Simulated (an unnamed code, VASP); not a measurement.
## TaC (Tantalcarbide) in two plane-wave programs

Aim: how closely do two programs agree when they are given the same cell, functional and k mesh? The cell is a member of a volume series, scaled by 1.015 from a relaxed one, so a pressure remains.

Method: plane waves, with VASP 6.6.1 beside it; single point at PBEsol, in the unnamed code.

**1. Set-up**

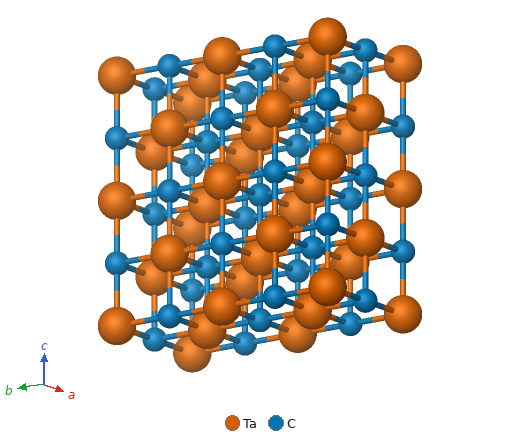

The cell as given, from a free direction (tantalum orange, carbon blue). 1×2×2 cells are drawn. This picture shows the conventional cell, with its axes. Some periodic images of atoms are drawn too.

**2. The unnamed code: single point, PBEsol**

The unnamed code runs on its default PAW (the set named soft_2) files.

A single point gives forces, pressure and levels at one fixed geometry, so differences don't come from the geometry; what else differs is listed under the comparison.

The input, input.yaml:

```yaml
crystal:
  lattice:
    - [0.0, 2.2329554, 2.2329554]
    - [2.2329554, 0.0, 2.2329554]
    - [2.2329554, 2.2329554, 0.0]
  atoms:
    - { symbol: Ta, position: [0.0, 0.0, 0.0] }
    - { symbol: C, position: [0.5, 0.5, 0.5] }
hamiltonian:
  xc: pbesol
  pseudopotentials: { kind: paw }
kpoints:
  mp_grid: { grid: [18, 18, 18] }
scf:
  occupations: { method: methfessel_paxton, width: 0.15 }
  n_extra_bands: 4
output:
  forces: true
  stress: true
  eigenvalues: true
```

Started as:

```
$ dft run input.yaml --threads 2 --pin off --max-ram 4608MiB --backend cpu --events-out ev --progress --plain --runs-dir out
```

Numbers of over 12 decimals in the logs are rounded to 6 here.

Output:

```text
scf.n_extra_bands = 4 over 9 filled bands (N_el = 17.0): the run solves 13 bands
Engine: dft, aarch64-unknown-linux-gnu
Pseudopotentials: kind: paw
Pseudopotential: Ta, paw, valence charge 13, recommended cutoff 420 eV (normal), Ta.paw
Pseudopotential: C, paw, valence charge 4, recommended cutoff 420 eV (normal), C.paw
Functional definition: PBEsol
  exchange = pbesol_x
  correlation = pbesol_c
Crystal: 2 atoms, lattice volume = 22.267 Å³
Basis set: ecut = 420 eV, 411 PW (Γ), exchange–correlation on 48×48×48 points (8 copies of the dense FFT grid, shifted against one another)
Bands: 13, of which v1, the nominal top of the filled ones, is band 9 counted from 1 (8 counted from 0)
Symmetry: 48 space group operations
Space group: Fm-3m (ITA 225), of the structure as read, at distance tolerance 2.8e-5 Å
k-points: 195 of 5832
Non-local potential: Ta, projectors of the file, l = 0: 3, l = 1: 2, l = 2: 2, l = 3: 1
Non-local potential: C, projectors of the file, l = 0: 2, l = 1: 2, l = 2: 1
PAW form: soft (Blöchl's): semilocal exchange-correlation on the pseudo side does not see the compensation charge
PAW frozen core: Ta, regenerated for the run's functional, and the local potential with it (the file was generated under x = pbe(κ = 0.804, μ = 0.219515), c = pbe(β = 0.066725))
PAW frozen core: C, regenerated for the run's functional, and the local potential with it (the file was generated under x = pbe(κ = 0.804, μ = 0.219515), c = pbe(β = 0.066725))
PAW one-centre angular grid: Ta, 590 points (default); XC on 64 Gauss nodes
PAW one-centre angular grid: C, 110 points (default); XC on 64 Gauss nodes
Initial density: superposition of atomic densities (neutral atoms: chi_scale 0, normalization atom), corrected by the library's trained network
Initial wavefunctions: pseudopotential atomic-orbital guess
Functional: x = pbesol(κ = 0.804, μ = 0.123457), c = pbesol(β = 0.046)
SCF iter   1: F=—  HF=-10054.537345 eV  |F-HF|=—  |Δ(HF+E_count)|=         —  Δρ=8.59e-3  dr2=1.97e-2  ethr=1.77e-3  ⟨swp⟩=5.2  Hψ=12883  notcnv=0
preconditioner: auto → none  [metal: Δε(μ)=0.004 eV  Ē_g=10.204 eV  σ=0.150 eV  W_gap=0.02  n_scr=8 (ndim 8)  ℏωp=23.6 eV  f_vac=0.000  D(μ)=1.13/eV (n_scr^D=14)  sad-step TF]
SCF iter   2: F=—  HF=-10054.534755 eV  |F-HF|=—  |Δ(HF+E_count)|=   2.59e-3  S|Δr|=    0.00e0  Δρ=5.58e-3  dr2=8.84e-3  ethr=1.16e-4  ⟨swp⟩=1.0  Hψ=4095  notcnv=0
SCF iter   3: F=—  HF=-10054.532750 eV  |F-HF|=—  |Δ(HF+E_count)|=   2.00e-3  S|Δr|=    0.00e0  Δρ=6.15e-4  dr2=4.50e-5  ethr=5.20e-5  ⟨swp⟩=2.1  Hψ=3115  notcnv=0
SCF iter   4: F=—  HF=-10054.532726 eV  |F-HF|=—  |Δ(HF+E_count)|=   2.44e-5  S|Δr|=    0.00e0  Δρ=1.37e-4  dr2=2.35e-6  ethr=2.65e-7  ⟨swp⟩=2.6  Hψ=4236  notcnv=0
SCF iter   5: F=-10054.532725 eV  HF=-10054.532725 eV  |F-HF|=4.41e-8  |Δ(HF+E_count)|=   6.25e-7  S|Δr|=    0.00e0  Δρ=1.82e-5  dr2=5.94e-8  ethr=5.88e-10  ⟨swp⟩=5.1  Hψ=11793  notcnv=0
SCF 1 converged in 5 iterations: F = -10054.532725 eV  dr2 = 5.94e-8
  greatest PAW one-centre occupation: 1.000 electrons in one spin orbital (limit 2), on the Ta atom at site 0 (counted from 0), in its partial waves of l = 0
SCF converged after 5 iterations
Stability not checked: this state was not tested for a lower state beside it, because cold or Methfessel-Paxton smearing, or corrected tetrahedra, fill the levels in a way that the test cannot read (fill_not_monotonic; see scf.lower_state_search)
Free energy (F): -10054.532725 eV
Harris-Foulkes:  -10054.532725 eV  (|F-HF|=4.41e-8)
Internal energy: -10054.530380 eV  (E = F + TS)
E sigma→0 (E₀):  -10054.532139 eV
Entropy (-TS):   -0.002346 eV (-1.173 meV/atom)
Fermi energy:    19.685545 eV
--- Per-component energies (eV) ---
  E_band       = -68.834806
  E_kinetic    = 456.043045
  E_local      = -559.274947  (includes V_loc(G=0)·N_el)
  E_nonlocal   = 43.563981
  E_hartree    = 188.964335
  E_xc         = -266.063401
  E_vxc        = -264.940811  (∫ρ·V_xc dr)
  E_paw        = -8367.842423  (= ΣΔE_a)
  E_vpaw       = -122.154006  (= ΣTr[D̂ρ^β])
  E_aug_tail   = 0.000150  (compensation charges beyond the density's cutoff)
  E_ewald      = -1550.155866
  E_core_change = 0.234747  (= ΣΔE_core)
  E_smearing   = -0.002346  (= −TS)
  E_closure    = 0.000000  (closes the sum)
  Σ components = -10054.532725   (vs F -10054.532725, Δ=0.00e0)
--- Forces (eV/Å), atoms counted from 1 ---
  atom   1  Ta    -0.00000000     0.00000000    -0.00000000
  atom   2  C      0.00000000     0.00000000     0.00000000
  max |Σ_I F_I| component: 2.56e-30 eV/Å
--- Stress (GPa, compression-positive) ---
       -5.794911       0.000000       0.000000
        0.000000      -5.794911       0.000000
        0.000000       0.000000      -5.794911
  P = ⅓ Tr σ = -5.7949 GPa (-57.949 kbar)
--- Band table (eV; the first three rows and the last of 195) ---
  k-point 0: bands = [... 5 lower, 18.3652, 18.3652, 18.3652, 19.2614, 19.2614, 19.2614, 20.3459, 20.3459]
  k-point 1: bands = [... 5 lower, 17.8795, 18.1918, 18.1918, 18.8977, 18.8977, 19.5572, 21.0539, 21.0539]
  k-point 2: bands = [... 5 lower, 16.9995, 17.4745, 17.4745, 18.9605, 18.9605, 19.9323, 22.2168, 22.2168]
  k-point 194: bands = [... 5 lower, 14.5367, 14.7245, 14.7562, 20.7942, 21.8117, 23.7793, 24.5575, 26.0767]
```

It took 3 s on 2 threads of Arm Neoverse N1, shared host; peak memory 0.33 GiB.

The run ends at a pressure of -5.79 GPa.

**3. VASP: single point, PBEsol**

The same cell, functional, mesh and smearing now go to VASP, with its own data sets and cutoff.

Lines of VASP's logs that name or quote its potential files are left out.

The input asks for a relaxation, which ended at its first step since no free force or stress exceeded the threshold; so it serves as a single point.

The input, INCAR:

```
SYSTEM = TaC
PREC = Accurate
ENCUT = 520
EDIFF = 1E-06
NELM = 100
ISMEAR = 1
SIGMA = 0.15
LREAL = .FALSE.
ALGO = Normal
GGA = PS
NBANDS = 13
LASPH = .TRUE.
LORBIT = 11
LWAVE = .FALSE.
LCHARG = .FALSE.
KPAR = 8
IBRION = 2
NSW = 30
ISIF = 4
EDIFFG = -0.01
```

The input, POSCAR:

```
TaC
1.0
    0.0000000000      2.2329554044      2.2329554044
    2.2329554044      0.0000000000      2.2329554044
    2.2329554044      2.2329554044      0.0000000000
Ta C
1 1
Direct
    0.0000000000      0.0000000000      0.0000000000
    0.5000000000      0.5000000000      0.5000000000
```

The input, KPOINTS:

```
Automatic mesh
0
Gamma
18 18 18
0 0 0
```

The projector-augmented-wave data sets are Ta_pv and C (PBE family, release 64).

Started as:

```
$ mpirun -np 8 vasp_std
```

Output:

```text
[banner, memory and clock lines left out]
running    8 mpi-ranks, on    1 nodes
 distrk:  each k-point on    1 cores,    8 groups
 distr:  one band on    1 cores,    1 groups

 POSCAR found type information on POSCAR TaC
 POSCAR found :  2 types and       2 ions
|                                                                             |
|           W    W    AA    RRRRR   N    N  II  N    N   GGGG   !!!           |
|           W    W   A  A   R    R  NN   N  II  NN   N  G    G  !!!           |
|           W    W  A    A  R    R  N N  N  II  N N  N  G       !!!           |
|           W WW W  AAAAAA  RRRRR   N  N N  II  N  N N  G  GGG   !            |
|           WW  WW  A    A  R   R   N   NN  II  N   NN  G    G                |
|           W    W  A    A  R    R  N    N  II  N    N   GGGG   !!!           |
|                                                                             |
|     For optimal performance we recommend to set                             |
|       NCORE = 2 up to number-of-cores-per-socket                            |
|     NCORE specifies how many cores store one orbital (NPAR=cpu/NCORE).      |
|     This setting can greatly improve the performance of VASP for DFT.       |
|     The default, NCORE=1 might be grossly inefficient on modern             |
|     multi-core architectures or massively parallel machines. Do your        |
|     Unfortunately you need to use the default for GW and RPA                |
|     calculations (for HF NCORE is supported but not extensively tested      |
|     yet).                                                                   |
|                                                                             |

|                                                                             |
|               ----> ADVICE to this user running VASP <----                  |
|                                                                             |
|     You enforced a specific xc type in the INCAR file but a different       |
|     [... a line on the potential file left out ...]
|     I HOPE YOU KNOW WHAT YOU ARE DOING!                                     |
|                                                                             |

 LDA part: xc-table for (Slater+PW92), standard interpolation
 POSCAR, INCAR and KPOINTS ok, starting setup
 FFT: planning ... GRIDC
 FFT: planning ... GRID_SOFT
 FFT: planning ... GRID
 WAVECAR not read
 entering main loop
       N       E                     dE             d eps       ncg     rms          rms(c)
DAV:   1     0.796771194783E+02    0.79677E+02   -0.79567E+03  5070   0.113E+03
DAV:   2    -0.240165882452E+02   -0.10369E+03   -0.98826E+02  6260   0.297E+02
DAV:   3    -0.267544822996E+02   -0.27379E+01   -0.27137E+01  6195   0.441E+01
DAV:   4    -0.267717880631E+02   -0.17306E-01   -0.17302E-01  5578   0.385E+00
DAV:   5    -0.267719017981E+02   -0.11373E-03   -0.11373E-03  6130   0.288E-01    0.245E+01
DAV:   6    -0.235903309036E+02    0.31816E+01   -0.84989E+00  5869   0.259E+01    0.917E+00
DAV:   7    -0.235475956066E+02    0.42735E-01   -0.41107E-01  5910   0.493E+00    0.591E+00
DAV:   8    -0.235179466336E+02    0.29649E-01   -0.10933E-01  5995   0.252E+00    0.108E+00
DAV:   9    -0.235132828162E+02    0.46638E-02   -0.13415E-02  5935   0.736E-01    0.128E-01
DAV:  10    -0.235132475439E+02    0.35272E-04   -0.85848E-04  6446   0.350E-01    0.503E-02
DAV:  11    -0.235131785976E+02    0.68946E-04   -0.11183E-04  5970   0.996E-02    0.118E-02
DAV:  12    -0.235131783775E+02    0.22005E-06   -0.16471E-05  6185   0.339E-02    0.478E-03
DAV:  13    -0.235131778137E+02    0.56383E-06   -0.41818E-07  2840   0.655E-03
   1 F= -.23513178E+02 E0= -.23512390E+02  d E =-.235132E+02
 curvature:   0.00 expect dE= 0.000E+00 dE for cont linesearch  0.000E+00
 trial: gam= 0.00000 g(F)=  0.180E-60 g(S)=  0.354E-32 ort = 0.000E+00 (trialstep = 0.100E+01)
 search vector abs. value=  0.100E-09
 reached required accuracy - stopping structural energy minimisation
```

OUTCAR, selected parts (step 3):

```text
ion  position               nearest neighbor table
   1  0.000  0.000  0.000-   2 2.23   2 2.23   2 2.23   2 2.23   2 2.23   2 2.23
   2  0.500  0.500  0.500-   1 2.23   1 2.23   1 2.23   1 2.23   1 2.23   1 2.23

  LATTYP: Found a face centered cubic cell.
 ALAT       =     4.4659108088

 Subroutine GETGRP returns: Found 48 space group operations
 (whereof 48 operations were pure point group operations)

The static configuration has the point symmetry O_h .

 Found    195 irreducible k-points:

   k-points           NKPTS =    195   k-points in BZ     NKDIM =    195   number of bands    NBANDS=     13

   dimension x,y,z NGX =    24 NGY =   24 NGZ =   24
   dimension x,y,z NGXF=    48 NGYF=   48 NGZF=   48

   ENCUT  =  520.0 eV  38.22 Ry    6.18 a.u.   5.87  5.87  5.87*2*pi/ulx,y,z

   NELECT =      15.0000    total number of electrons

 k-points in reciprocal lattice and weights: Automatic mesh
   0.00000000  0.00000000  0.00000000       0.000
   0.05555556  0.00000000  0.00000000       0.001
   0.11111111  0.00000000  0.00000000       0.001
   0.16666667  0.00000000  0.00000000       0.001
   0.22222222  0.00000000  0.00000000       0.001
   0.27777778  0.00000000  0.00000000       0.001
   0.33333333  0.00000000  0.00000000       0.001
   0.38888889  0.00000000  0.00000000       0.001
   0.44444444  0.00000000  0.00000000       0.001
[...]
-0.27777778  0.44444444  0.22222222       0.004
  -0.27777778  0.50000000  0.22222222       0.002

 average (electrostatic) potential at core
       1 -35.1162       2 -46.9926

 E-fermi :   8.1477

 k-point     1 :       0.0000    0.0000    0.0000
  band No.  band energies     occupation
    ...
      6       6.8215      2.00000
      7       6.8215      2.00000
      8       7.7362      2.00073
      9       7.7362      2.00073
     10       7.7362      2.00073
     11       8.7972     -0.00000
     12       8.7972     -0.00000
     13      14.6902      0.00000

 k-point     2 :       0.0556    0.0000    0.0000
  band No.  band energies     occupation
    ...
      6       6.6515      2.00000
      7       6.6515      2.00000
      8       7.3606      2.00000
      9       7.3606      2.00000
     10       8.0294      1.97431
     11       9.5156     -0.00000
     12       9.5156     -0.00000
     13      14.8637      0.00000

 k-point     3 :       0.1111    0.0000    0.0000
  band No.  band energies     occupation
    ...
      5       5.4597      2.00000
      6       5.9352      2.00000
      7       5.9352      2.00000
      8       7.4179      2.00000
      9       7.4179      2.00000
     10       8.4032     -0.03684
     11      10.6861     -0.00000
     12      10.6861     -0.00000
     13      15.3288      0.00000

  Total       -0.6967786     -0.6967786     -0.6967786      0.0000000      0.0000000     -0.0000000
  in kB      -50.1343302    -50.1343302    -50.1343302      0.0000000      0.0000000     -0.0000000
  external PRESSURE =     -50.1343302 kB  Pullay stress =       0.0000000 kB

  energy-cutoff  :      520.00
  volume of cell :       22.27
      direct lattice vectors                 reciprocal lattice vectors
     0.000000000  2.232955404  2.232955404    -0.223918489  0.223918489  0.223918489
     2.232955404  0.000000000  2.232955404     0.223918489 -0.223918489  0.223918489
     2.232955404  2.232955404  0.000000000     0.223918489  0.223918489 -0.223918489

 POSITION                                       TOTAL-FORCE (eV/Angst)
 -----------------------------------------------------------------------------------
      0.00000      0.00000      0.00000        -0.000000      0.000000     -0.000000
      2.23296      2.23296      2.23296         0.000000     -0.000000      0.000000
 -----------------------------------------------------------------------------------
    total drift:                                0.000000     -0.000000     -0.000000

  FREE ENERGIE OF THE ION-ELECTRON SYSTEM (eV)
  ---------------------------------------------------
  free  energy   TOTEN  =       -23.5131778137 eV

  energy  without entropy=      -23.5108135626  energy(sigma->0) =      -23.51238973

 reached required accuracy - stopping structural energy minimisation

 total charge
# of ion       s       p       d       tot
------------------------------------------
    1        0.300   6.271   2.389   8.959
    2        0.858   1.567   0.000   2.425
--------------------------------------------------
tot          1.158   7.837   2.389  11.384

[... 3 further parts left out ...]
```

CONTCAR:

```
TaC
   1.00000000000000
     0.0000000000000000    2.2329554044000002    2.2329554044000002
     2.2329554044000002    0.0000000000000000    2.2329554044000002
     2.2329554044000002    2.2329554044000002    0.0000000000000000
  Ta              C
     1     1
Direct
     0.0000000000000000    0.0000000000000000    0.0000000000000000
     0.5000000000000000    0.5000000000000000    0.5000000000000000
```

**4. Differences**

Known differences besides the PAW data sets themselves: the data sets hold 17 valence electrons in the unnamed code (default PAW (the set named soft_2) files) and 15 in VASP; the cutoff is 420 eV in the unnamed code and 520 eV in VASP; the unnamed code makes its cores anew for this functional, VASP keeps those of its PBE data sets. Total energies have different zeros and are not compared.

Compared:

| quantity | unnamed code | VASP | difference |
| --- | --- | --- | --- |
| pressure (GPa) | -5.79 | -5.01 | -0.78 |

The unnamed code's pressure holds a Pulay correction of 0.29 GPa; VASP's holds none.

**5. Summary of results**

| Item | Value |
| --- | --- |
| difference in pressure (single point, PBEsol, volume scaled by 1.015) | -0.78 GPa |

In words: The difference in pressure is -0.78 GPa (single point, PBEsol), within the 1 GPa picked in this series as the mark of a large difference. 1 further run on this material is not shown. How closely two codes agree says nothing of how well the functional describes the real material.

[Lines on the potential files, build, host, timing and source positions are cut from VASP's logs without a mark.]

[Logs are printed without paths, hosts, clocks, repeated set-up lines and the standing remarks that a program may print on its own settings, such as how far it seeks lower states.]

[Hosts, paths, dates, database ids (printed as entryN), source tags and the programs' standing remarks are cut or masked in the printed files.]
